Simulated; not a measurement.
# Charge state 0 of H_S in MgSc2S4 (Fd-3m)

Wanted: the geometry of H_S at charge 0 in MgSc2S4 (Fd-3m), and the states that it brings. We take a cell of 56 host atoms with 1 S taken out and 1 H put in.

Method: plane-wave PAW DFT, PBEsol; relaxation and single points of a defect supercell.

### Step 1. The structure

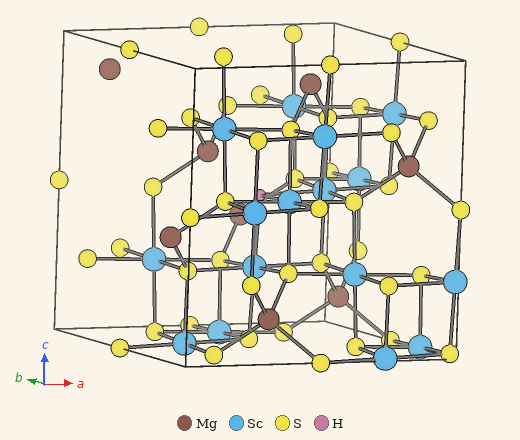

The cell as given, slightly off an axis (magnesium brown, scandium blue, sulfur yellow, hydrogen pink). Bonds to atoms that aren't drawn are left out. Some periodic images of atoms are drawn too.

The cell holds 56 atoms: 8 Mg, 16 Sc, 31 S and 1 H. Its edges and angles: a = 10.581 Å, b = 10.581 Å, c = 10.581 Å, α = 90.0°, β = 90.0°, γ = 90.0°. It derives from MgSc2S4 (space group Fd-3m). Nearest the centre at fractional (0.383, 0.617, 0.617): H26 at 0.00 Å, Mg6 at 2.44 Å, Sc12 at 2.56 Å, Sc13 at 2.56 Å, Sc18 at 2.56 Å, S55 at 3.50 Å, S41 at 3.50 Å, S40 at 3.50 Å.

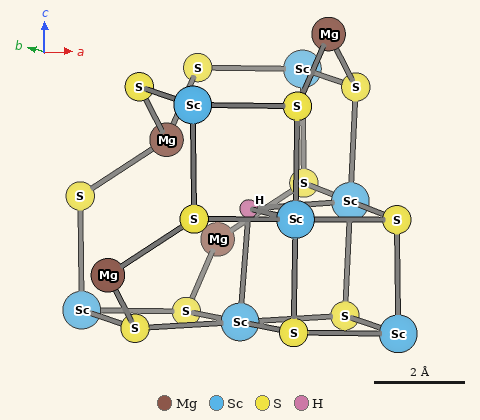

The atoms within 5 Å of the centre.

The host's dielectric constants go in as inputs: 6.61 for the electrons alone, 15.67 with the ions, from a response run on this crystal (DFPT, PBEsol) at that run's own cell.

The cell's shortest repeat is 10.6 Å.

The run is spin-polarised, with the moment locked to 1 μB.

### Step 2. Relaxing the atoms, PBEsol

Each atom starts 0.05 Å or so off its site in a random direction: a symmetric start keeps its symmetry, and would miss off-centre moves and Jahn–Teller distortions. Forces are taken at one point at (¼, ¼, ¼). The electron count is odd, so at least one spin is unpaired; this run locks the moment at 1 μB.

File q0_M1.relax/input.yaml:

```yaml
crystal:
  lattice:
    - [10.58071308, 0.0, 0.0]
    - [0.0, 10.58071308, 0.0]
    - [0.0, 0.0, 10.58071308]
  atoms:
    - { symbol: Mg, position: [0.0, 0.0, 0.0] }
    - { symbol: Mg, position: [0.0, 0.5, 0.5] }
    - { symbol: Mg, position: [0.5, 0.0, 0.5] }
    - { symbol: Mg, position: [0.5, 0.5, 0.0] }
    - { symbol: Mg, position: [0.25, 0.25, 0.25] }
    - { symbol: Mg, position: [0.25, 0.75, 0.75] }
    - { symbol: Mg, position: [0.75, 0.25, 0.75] }
    - { symbol: Mg, position: [0.75, 0.75, 0.25] }
    - { symbol: Sc, position: [0.125, 0.125, 0.625] }
    - { symbol: Sc, position: [0.125, 0.625, 0.125] }
    - { symbol: Sc, position: [0.625, 0.125, 0.125] }
    - { symbol: Sc, position: [0.625, 0.625, 0.625] }
    - { symbol: Sc, position: [0.375, 0.375, 0.625] }
    - { symbol: Sc, position: [0.375, 0.875, 0.125] }
    - { symbol: Sc, position: [0.875, 0.375, 0.125] }
    - { symbol: Sc, position: [0.875, 0.875, 0.625] }
    - { symbol: Sc, position: [0.375, 0.125, 0.875] }
    - { symbol: Sc, position: [0.375, 0.625, 0.375] }
    - { symbol: Sc, position: [0.875, 0.125, 0.375] }
    - { symbol: Sc, position: [0.875, 0.625, 0.875] }
    - { symbol: Sc, position: [0.125, 0.375, 0.875] }
    - { symbol: Sc, position: [0.125, 0.875, 0.375] }
    - { symbol: Sc, position: [0.625, 0.375, 0.375] }
    - { symbol: Sc, position: [0.625, 0.875, 0.875] }
    - { symbol: S, position: [0.38308278, 0.11691722, 0.11691722] }
    - { symbol: S, position: [0.38308278, 0.61691722, 0.61691722] }
    - { symbol: S, position: [0.88308278, 0.11691722, 0.61691722] }
    - { symbol: S, position: [0.88308278, 0.61691722, 0.11691722] }
    - { symbol: S, position: [0.36691722, 0.36691722, 0.86691722] }
    - { symbol: S, position: [0.36691722, 0.86691722, 0.36691722] }
    - { symbol: S, position: [0.86691722, 0.36691722, 0.36691722] }
    - { symbol: S, position: [0.86691722, 0.86691722, 0.86691722] }
    - { symbol: S, position: [0.36691722, 0.13308278, 0.63308278] }
    - { symbol: S, position: [0.36691722, 0.63308278, 0.13308278] }
    - { symbol: S, position: [0.86691722, 0.13308278, 0.13308278] }
    - { symbol: S, position: [0.86691722, 0.63308278, 0.63308278] }
    - { symbol: S, position: [0.11691722, 0.11691722, 0.38308278] }
    - { symbol: S, position: [0.11691722, 0.61691722, 0.88308278] }
    - { symbol: S, position: [0.61691722, 0.11691722, 0.88308278] }
    - { symbol: S, position: [0.61691722, 0.61691722, 0.38308278] }
    - { symbol: S, position: [0.38308278, 0.38308278, 0.38308278] }
    - { symbol: S, position: [0.38308278, 0.88308278, 0.88308278] }
    - { symbol: S, position: [0.88308278, 0.38308278, 0.88308278] }
    - { symbol: S, position: [0.88308278, 0.88308278, 0.38308278] }
    - { symbol: S, position: [0.13308278, 0.36691722, 0.63308278] }
    - { symbol: S, position: [0.13308278, 0.86691722, 0.13308278] }
    - { symbol: S, position: [0.63308278, 0.36691722, 0.13308278] }
    - { symbol: S, position: [0.63308278, 0.86691722, 0.63308278] }
    - { symbol: S, position: [0.13308278, 0.13308278, 0.86691722] }
    - { symbol: S, position: [0.13308278, 0.63308278, 0.36691722] }
    - { symbol: S, position: [0.63308278, 0.13308278, 0.36691722] }
    - { symbol: S, position: [0.63308278, 0.63308278, 0.86691722] }
    - { symbol: S, position: [0.11691722, 0.38308278, 0.11691722] }
    - { symbol: S, position: [0.11691722, 0.88308278, 0.61691722] }
    - { symbol: S, position: [0.61691722, 0.38308278, 0.61691722] }
    - { symbol: S, position: [0.61691722, 0.88308278, 0.11691722] }
  supercell: [1, 1, 1]
  defects: [{ substitution: { at: 25, symbol: H } }]
basis:
  ecutwfc: 420
  xc_grid: 2
hamiltonian:
  xc: pbesol
kpoints:
  mp_grid: { grid: [1, 1, 1], shift: [0.25, 0.25, 0.25] }
magnetization:
  spin_polarized: true
  initial_magnetization: 1
  spin_locking: { lock_magnetization: hard }
scf:
  occupations: { method: fixed }
  max_iter: 60
output:
  forces: true
  charged_corrections: { epsilon: 6.61, static_epsilon: 15.67 }
relax:
  f_tol: 0.02
  max_steps: 80
  random_displacement: { amplitude: 0.05, seed: 3631 }
checkpoint:
  write: "../q0_M1.relax.run"
  compress: false
  write_wavefunctions: true
  write_every: 100000
```

Launch:

```bash
dft run input.yaml --threads 4 --pin off --max-ram 7536MiB --backend cpu --events-out ev --progress --plain --runs-dir out
```

Numbers of over 12 decimals in the logs are rounded to 6 here.

What it wrote:

```text
[... repeated set-up lines and file paths are left out, and long positions are rounded to six places ...]
Engine: dft, aarch64-unknown-linux-gnu
Pseudopotentials: kind: paw
Pseudopotential: Mg, paw, valence charge 10, recommended cutoff 420 eV (normal), Mg.paw
Pseudopotential: Sc, paw, valence charge 11, recommended cutoff 420 eV (normal), Sc.paw
Pseudopotential: S, paw, valence charge 6, recommended cutoff 420 eV (normal), S.paw
Pseudopotential: H, paw, valence charge 1, recommended cutoff 420 eV (normal), H.paw
Functional definition: PBEsol
  exchange = pbesol_x
  correlation = pbesol_c
Crystal: 56 atoms, lattice volume = 1184.527 Å³
Basis set: ecut = 420 eV, 23031 PW (Γ), exchange–correlation on 144×144×144 points (8 copies of the dense FFT grid, shifted against one another)
Bands: 278, of which v1, the nominal top of the filled ones, is band 222 counted from 1 (221 counted from 0)
Symmetry: 1 space group operations
k-points: 1
Non-local potential: Mg, projectors of the file, l = 0: 3, l = 1: 2, l = 2: 1
Non-local potential: Sc, projectors of the file, l = 0: 3, l = 1: 2, l = 2: 3, l = 3: 1
Non-local potential: S, projectors of the file, l = 0: 2, l = 1: 2, l = 2: 2
Non-local potential: H, projectors of the file, l = 0: 2, l = 1: 1
PAW form: soft (Blöchl's): semilocal exchange-correlation on the pseudo side does not see the compensation charge
PAW frozen core: Mg, regenerated for the run's functional, and the local potential with it (the file was generated under x = pbe(κ = 0.804, μ = 0.219515), c = pbe(β = 0.066725))
PAW frozen core: Sc, regenerated for the run's functional, and the local potential with it (the file was generated under x = pbe(κ = 0.804, μ = 0.219515), c = pbe(β = 0.066725))
PAW frozen core: S, regenerated for the run's functional, and the local potential with it (the file was generated under x = pbe(κ = 0.804, μ = 0.219515), c = pbe(β = 0.066725))
PAW one-centre angular grid: Mg, 110 points (default); XC on 64 Gauss nodes
PAW one-centre angular grid: Sc, 590 points (default); XC on 64 Gauss nodes
PAW one-centre angular grid: S, 110 points (default); XC on 64 Gauss nodes
PAW one-centre angular grid: H, 110 points (default); XC on 64 Gauss nodes
Initial density: superposition of atomic densities (chi_scale 0.1, normalization cell, long waves kept (reshape's long-wave potential 0.14 eV rms))
Starting moments: Σ|m| = 1 μB on 56 of 56 sites
Initial wavefunctions: pseudopotential atomic-orbital guess
Functional: x = pbesol(κ = 0.804, μ = 0.123457), c = pbesol(β = 0.046)
SCF iter   1: F=—  HF=-76631.678563 eV  |F-HF|=—  |Δ(HF+E_count)|=         —  Δρ=1.93e-2 (↑1.93e-2 ↓1.92e-2)  dr2=3.99e1  dr2_m=3.43e-2  M=1.000 μB ∫|m|=1.005 μB  β_m=0.30  ethr=3.10e-3  ⟨swp⟩=3.0  Hψ=1684  notcnv=0  defer=98
preconditioner: auto → Resta (q_TF=auto, 2.316 Å⁻¹)  ε∞=6.9  [insulator: Δε(μ)=0.055 eV  Ē_g=7.028 eV  n_scr=250 (ndim 8)  ℏωp=17.1 eV  f_vac=0.000  ε∞_Penn≈6.9]
spin=Collinear: Resta preconditioning applied to the charge; magnetization (m = ρ↑ − ρ↓) channel mixes plain (no charge-response kernel on spin).
SCF iter   2: F=—  HF=-76626.740197 eV  |F-HF|=—  |Δ(HF+E_count)|=    4.94e0  Δρ=1.27e-2 (↑1.24e-2 ↓1.27e-2)  dr2=1.56e1  dr2_m=8.30e-3  M=1.000 μB ∫|m|=1.006 μB  β_m=0.53  ethr=3.10e-3  ⟨swp⟩=3.0  Hψ=676  notcnv=0  defer=104
SCF iter   3: F=—  HF=-76623.821683 eV  |F-HF|=—  |Δ(HF+E_count)|=    2.92e0  Δρ=4.62e-3 (↑4.62e-3 ↓4.19e-3)  dr2=1.68e0  dr2_m=7.97e-3  M=1.000 μB ∫|m|=1.051 μB  β_m=0.58  ethr=3.10e-3  ⟨swp⟩=2.0  Hψ=654  notcnv=0  defer=104
SCF iter   4: F=—  HF=-76623.690953 eV  |F-HF|=—  |Δ(HF+E_count)|=   1.31e-1  Δρ=2.28e-3 (↑2.28e-3 ↓1.63e-3)  dr2=3.09e-1  dr2_m=4.83e-3  M=1.000 μB ∫|m|=1.080 μB  β_m=0.62  ethr=3.79e-4  ⟨swp⟩=4.0  Hψ=661  notcnv=0  defer=108
SCF iter   5: F=—  HF=-76623.698013 eV  |F-HF|=—  |Δ(HF+E_count)|=   7.06e-3  Δρ=9.41e-4 (↑9.41e-4 ↓8.54e-4)  dr2=5.61e-2  dr2_m=2.82e-4  M=1.000 μB ∫|m|=1.092 μB  β_m=0.71  ethr=6.99e-5  ⟨swp⟩=2.5  Hψ=944  notcnv=0  defer=109
SCF iter   6: F=—  HF=-76623.721351 eV  |F-HF|=—  |Δ(HF+E_count)|=   2.33e-2  Δρ=3.11e-4 (↑3.11e-4 ↓2.84e-4)  dr2=5.81e-3  dr2_m=2.45e-5  M=1.000 μB ∫|m|=1.097 μB  β_m=0.86  ethr=1.27e-5  ⟨swp⟩=3.0  Hψ=651  notcnv=0  defer=109
SCF iter   7: F=—  HF=-76623.728431 eV  |F-HF|=—  |Δ(HF+E_count)|=   7.08e-3  Δρ=2.52e-4 (↑2.52e-4 ↓1.52e-4)  dr2=3.82e-3  dr2_m=5.33e-5  M=1.000 μB ∫|m|=1.097 μB  β_m=0.75  ethr=1.31e-6  ⟨swp⟩=2.0  Hψ=987  notcnv=0  defer=109
SCF iter   8: F=—  HF=-76623.728773 eV  |F-HF|=—  |Δ(HF+E_count)|=   3.42e-4  Δρ=5.14e-5 (↑5.14e-5 ↓4.62e-5)  dr2=1.48e-4  dr2_m=1.25e-6  M=1.000 μB ∫|m|=1.096 μB  β_m=0.87  ethr=8.63e-7  ⟨swp⟩=3.0  Hψ=889  notcnv=0  defer=109
SCF iter   9: F=—  HF=-76623.728925 eV  |F-HF|=—  |Δ(HF+E_count)|=   1.52e-4  Δρ=2.20e-5 (↑2.20e-5 ↓1.79e-5)  dr2=2.95e-5  dr2_m=2.07e-7  M=1.000 μB ∫|m|=1.095 μB  β_m=0.83  ethr=3.33e-8  ⟨swp⟩=2.5  Hψ=842  notcnv=0  defer=109
SCF iter  10: F=—  HF=-76623.728933 eV  |F-HF|=—  |Δ(HF+E_count)|=   8.21e-6  Δρ=9.49e-6 (↑9.49e-6 ↓7.49e-6)  dr2=4.52e-6  dr2_m=6.30e-8  M=1.000 μB ∫|m|=1.095 μB  β_m=0.84  ethr=2.26e-9  ⟨swp⟩=4.0  Hψ=1548  notcnv=0
SCF iter  11: F=-76623.728935 eV  HF=-76623.728935 eV  |F-HF|=1.12e-7  |Δ(HF+E_count)|=   2.17e-6  Δρ=3.16e-6 (↑3.16e-6 ↓2.39e-6)  dr2=5.65e-7  dr2_m=6.80e-9  M=1.000 μB ∫|m|=1.095 μB  ethr=1.02e-9  ⟨swp⟩=3.0  Hψ=1336  notcnv=0
SCF 1 converged in 11 iterations: F = -76623.728935 eV  dr2 = 5.65e-7
  greatest PAW one-centre occupation: 1.000 electrons in one spin orbital (limit 2), on the Mg atom at site 3 (counted from 0), in its partial waves of l = 0
relax step   1: F+E_penalty+E_count = -76623.72893503 eV  Δ(F+E_penalty+E_count) = +0.000e0 eV  max|allowed force component| = 7.103e-1 eV/Å  Δτ_max = 0.0000 Å  (11 SCF iters, dr2 threshold 1.00e-5 eV, accepted)
[... the SCF cycles and remarks between the steps are left out from here to the last step ...]
relax step   2: F+E_penalty+E_count = -76624.34885404 eV  Δ(F+E_penalty+E_count) = -6.199e-1 eV  max|allowed force component| = 2.090e-1 eV/Å  Δτ_max = 0.1950 Å  (8 SCF iters, dr2 threshold 3.15e-5 eV, accepted)
relax step   3: F+E_penalty+E_count = -76624.41137066 eV  Δ(F+E_penalty+E_count) = -6.252e-2 eV  max|allowed force component| = 9.425e-2 eV/Å  Δτ_max = 0.0847 Å  (7 SCF iters, dr2 threshold 2.73e-6 eV, accepted)
relax step   4: F+E_penalty+E_count = -76624.42938920 eV  Δ(F+E_penalty+E_count) = -1.802e-2 eV  max|allowed force component| = 7.385e-2 eV/Å  Δτ_max = 0.0378 Å  (7 SCF iters, dr2 threshold 7.69e-7 eV, accepted)
relax step   5: F+E_penalty+E_count = -76624.44425613 eV  Δ(F+E_penalty+E_count) = -1.487e-2 eV  max|allowed force component| = 9.410e-2 eV/Å  Δτ_max = 0.0925 Å  (7 SCF iters, dr2 threshold 1.11e-6 eV, accepted)
relax step   6: F+E_penalty+E_count = -76624.43326458 eV  Δ(F+E_penalty+E_count) = +1.099e-2 eV  max|allowed force component| = 1.941e-1 eV/Å  Δτ_max = 0.1514 Å  (7 SCF iters, dr2 threshold 5.44e-6 eV, rejected (line search))
relax step   7: F+E_penalty+E_count = -76624.45590648 eV  Δ(F+E_penalty+E_count) = -1.165e-2 eV  max|allowed force component| = 4.684e-2 eV/Å  Δτ_max = 0.0487 Å  (8 SCF iters, accepted)
relax step   8: F+E_penalty+E_count = -76624.45836207 eV  Δ(F+E_penalty+E_count) = -2.456e-3 eV  max|allowed force component| = 5.936e-2 eV/Å  Δτ_max = 0.0976 Å  (7 SCF iters, dr2 threshold 5.44e-7 eV, accepted)
relax step   9: F+E_penalty+E_count = -76624.46106573 eV  Δ(F+E_penalty+E_count) = -2.704e-3 eV  max|allowed force component| = 7.110e-3 eV/Å  Δτ_max = 0.0375 Å  (6 SCF iters, dr2 threshold 8.73e-7 eV, accepted)
iter 1 solved again at ethr=4.13e-11 eV; its pass at ethr=3.10e-3 eV (dr2=1.83e-7 eV) is discarded
SCF iter   1: F=—  HF=-76624.461066 eV  |F-HF|=—  |Δ(HF+E_count)|=         —  Δρ=1.53e-6 (↑1.53e-6 ↓1.32e-6)  dr2=1.83e-7  dr2_m=5.30e-10  M=1.000 μB ∫|m|=1.092 μB  β_m=0.30  ethr=4.13e-11  ⟨swp⟩=1.0  Hψ=1346  notcnv=0  defer=102
SCF iter   2: F=-76624.461066 eV  HF=-76624.461066 eV  |F-HF|=6.29e-9  |Δ(HF+E_count)|=   3.00e-9  Δρ=9.05e-7 (↑9.05e-7 ↓8.69e-7)  dr2=6.83e-8  dr2_m=7.29e-11  M=1.000 μB ∫|m|=1.092 μB  ethr=2.26e-11  ⟨swp⟩=2.0  Hψ=1345  notcnv=0
SCF 10 converged in 2 iterations: F = -76624.461066 eV  dr2 = 6.83e-8
relax step  10: F+E_penalty+E_count = -76624.46106580 eV  Δ(F+E_penalty+E_count) = -7.197e-8 eV  max|allowed force component| = 7.126e-3 eV/Å  Δτ_max = 0.0000 Å  (2 SCF iters, accepted)
NSCF: frozen V_eff on 1 k-points
the band table was solved once a step of the walk had ended and its energy, with any forces and stress, was formed, with the checks that follow a solve (2355 applications of the Hamiltonian). They found nothing against the state; [...]
SCF converged after 2 iterations
Magnetization: 1.0000 μB (222.0000 up, 221.0000 down)
Absolute magnetization: 1.0924 μB (∫|ρ↑−ρ↓|, with the PAW one-centre terms)
Spin contamination: 0.0004 ħ² per cell (⟨S²⟩ above its minimum at these occupations)
Per-site moments (μB) at R_I (Å): [(0.0067812, 1.004606), (0.00760397, 0.997684), (0.00742949, 0.998426), [... 53 left out ...]
Free energy (F): -76624.461066 eV
Harris-Foulkes:  -76624.461066 eV  (|F-HF|=6.29e-9)
Internal energy: -76624.461066 eV  (E = F + TS)
E sigma→0 (E₀):  -76624.461066 eV
Fermi energy:    7.613719 (↑ 7.613719, ↓ 5.603844) eV
--- Per-component energies (eV) ---
  E_band       = -5877.253838
  E_kinetic    = 8142.242368
  E_local      = -33575.847404  (includes V_loc(G=0)·N_el)
  E_nonlocal   = 2950.249478
  E_hartree    = 11963.731534
  E_xc         = -4906.650027
  E_vxc        = -5120.482408  (∫ρ·V_xc dr)
  E_paw        = -35258.456002  (= ΣΔE_a)
  E_vpaw       = -2200.877502  (= ΣTr[D̂ρ^β])
  E_aug_tail   = -0.000854  (compensation charges beyond the density's cutoff)
  E_ewald      = -25944.185886
  E_core_change = 4.455727  (= ΣΔE_core)
  E_smearing   = -0.000000  (= −TS)
  E_closure    = -0.000000  (closes the sum)
  Σ components = -76624.461066   (vs F -76624.461066, Δ=0.00e0)
--- Forces (eV/Å), atoms counted from 1 ---
  atom   1  Mg     0.00171317    -0.00168489    -0.00177082
  atom   2  Mg     0.00066528     0.00110593     0.00042117
  [... 3 atoms left out ...]
  atom   6  Mg    -0.00582262     0.00483129     0.00318117
  [... 5 atoms left out ...]
  atom  12  Sc    -0.00142345    -0.00176792     0.00641869
  atom  13  Sc    -0.00226569     0.00257680    -0.00463350
  [... 4 atoms left out ...]
  atom  18  Sc    -0.00264638    -0.00291952    -0.00152854
  [... 7 atoms left out ...]
  atom  26  H      0.00402006    -0.00476007    -0.00427052
  [... 13 atoms left out ...]
  atom  40  S      0.00500224     0.00033618     0.00022855
  atom  41  S      0.00163326    -0.00114939     0.00103833
  [... 3 atoms left out ...]
  atom  45  S      0.00050894     0.00252292     0.00054191
  [... 4 atoms left out ...]
  atom  50  S     -0.00291711     0.00191614     0.00115574
  [... 4 atoms left out ...]
  atom  55  S      0.00499768    -0.00098526     0.00314589
  [... 1 atom left out ...]
  max |Σ_I F_I| component: 8.56e-5 eV/Å
--- Band table (eV) ---
  k-point 0 ↑: bands = ["-69.0149", "-68.5853", "-68.5784", "-68.5784", [... 270 left out ...] "9.9262", "9.9506", "9.9581", "10.0057"]
  k-point 0 ↓: bands = ["-69.0127", "-68.5818", "-68.5752", "-68.5752", [... 270 left out ...] "9.9437", "9.9687", "9.9787", "10.0250"]
--- Relaxed structure (10 steps of the walk, 9 accepted, 0 SCFs on fresh bases) ---
  F+E_penalty+E_count = -76624.46106580 eV   max|allowed force component| = 7.126e-3 eV/Å
  atoms:
    - { symbol: Mg, position: [-0.000698, 0.000225, 0.000521] }
    - { symbol: Mg, position: [-0.000405, 0.497903, 0.498178] }
    [... 3 atoms left out ...]
    - { symbol: Mg, position: [0.267604, 0.731412, 0.731630] }
    [... 5 atoms left out ...]
    - { symbol: Sc, position: [0.634751, 0.627530, 0.627623] }
    - { symbol: Sc, position: [0.371244, 0.364656, 0.627661] }
    [... 4 atoms left out ...]
    - { symbol: Sc, position: [0.371233, 0.627369, 0.365172] }
    [... 7 atoms left out ...]
    - { symbol: H, position: [0.380526, 0.618264, 0.618179] }
    [... 13 atoms left out ...]
    - { symbol: S, position: [0.610818, 0.619997, 0.388521] }
    - { symbol: S, position: [0.378939, 0.388128, 0.388412] }
    [... 3 atoms left out ...]
    - { symbol: S, position: [0.133390, 0.367885, 0.633165] }
    [... 4 atoms left out ...]
    - { symbol: S, position: [0.133415, 0.632854, 0.368155] }
    [... 4 atoms left out ...]
    - { symbol: S, position: [0.610794, 0.388363, 0.620205] }
    [... 1 atom left out ...]
```

It took 4.1 min on 4 threads of Arm Neoverse V2, shared host; peak memory 3.4 GiB; 16 min of CPU time.

Relaxation path:

| step | energy less that of the first step (eV) | largest force component (eV/Å) |
| --- | --- | --- |
| 1 | 0.0000 | 0.7103 |
| 2 | -0.6199 | 0.2090 |
| 3 | -0.6824 | 0.0943 |
| 4 | -0.7005 | 0.0739 |
| 5 | -0.7153 | 0.0941 |
| 6 | -0.7043 | 0.1941 |
| 7 | -0.7270 | 0.0468 |
| 8 | -0.7294 | 0.0594 |
| 9 | -0.7321 | 0.0071 |
| 10 | -0.7321 | 0.0071 |

Relaxation step 6 was tried and not accepted.

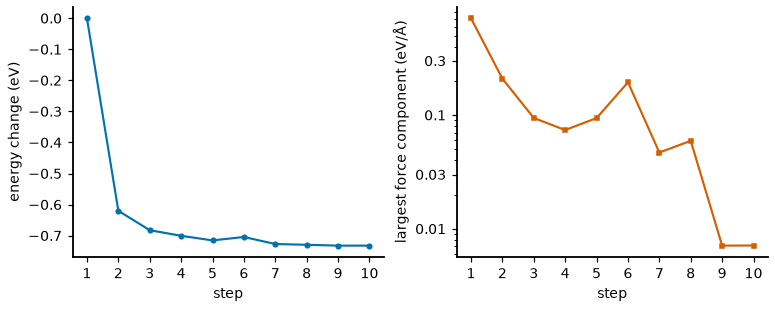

Energy and largest force along the relaxation.

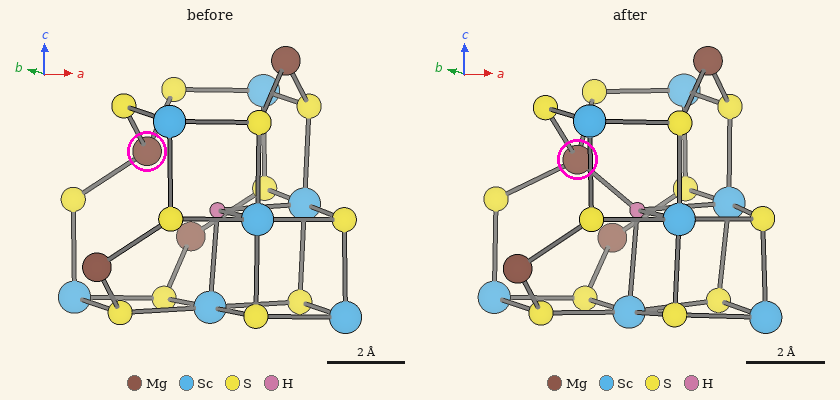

Before and after: the atoms that start within 5 Å of the centre. Mg6, which moves most, is ringed if it is among them.

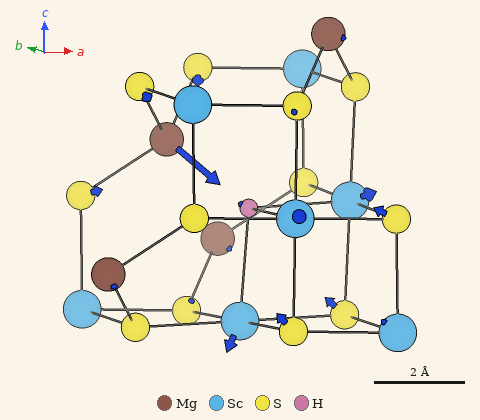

Displacements in the relaxation from the typed sites near the centre, exaggerated, the mean shift taken out; the longest in the cell stands for 0.34 Å.

The atoms that moved most (Å, from the sites as typed, ahead of the random displacement, the mean shift of all atoms taken out):

| atom | dx | dy | dz | length |
| --- | --- | --- | --- | --- |
| Mg6 | 0.193 | -0.197 | -0.197 | 0.339 |
| Sc13 | -0.033 | -0.109 | 0.025 | 0.117 |
| Sc12 | 0.110 | 0.027 | 0.025 | 0.116 |
| Sc18 | -0.033 | 0.025 | -0.107 | 0.114 |
| S55 | -0.058 | 0.056 | 0.032 | 0.086 |
| S40 | -0.057 | 0.033 | 0.055 | 0.086 |
| S41 | -0.037 | 0.053 | 0.054 | 0.084 |
| S42 | -0.024 | -0.053 | -0.052 | 0.078 |

The largest force component ends at 0.0071 eV/Å, within the tolerance of 0.02 eV/Å. The energy fell by 0.73 eV, counted from the randomly displaced start.

Neighbours of H26 at the end:

```csv
atom,distance (Å)
Mg6,2.074
Sc18,2.681
Sc13,2.687
Sc12,2.694
S41,3.441
S40,3.441
S55,3.443
S30,3.718
S50,3.723
S29,3.724
S45,3.726
S48,3.735
S52,3.737
```

(Part 1 of 2 ends here.)

[Logs are printed without paths, hosts, clocks, repeated set-up lines and the standing remarks that a program may print on its own settings, such as how far it seeks lower states.]

[Hosts, paths, dates, database ids (printed as entryN), source tags and the programs' standing remarks are cut or masked in the printed files.]

[A defect's name tells the site on which it was built; relaxed atoms can leave that site.]

[For some hosts the program warned that the k-mesh of the response run may be too coarse for force constants and the static dielectric constant; such warnings are not shown here.]
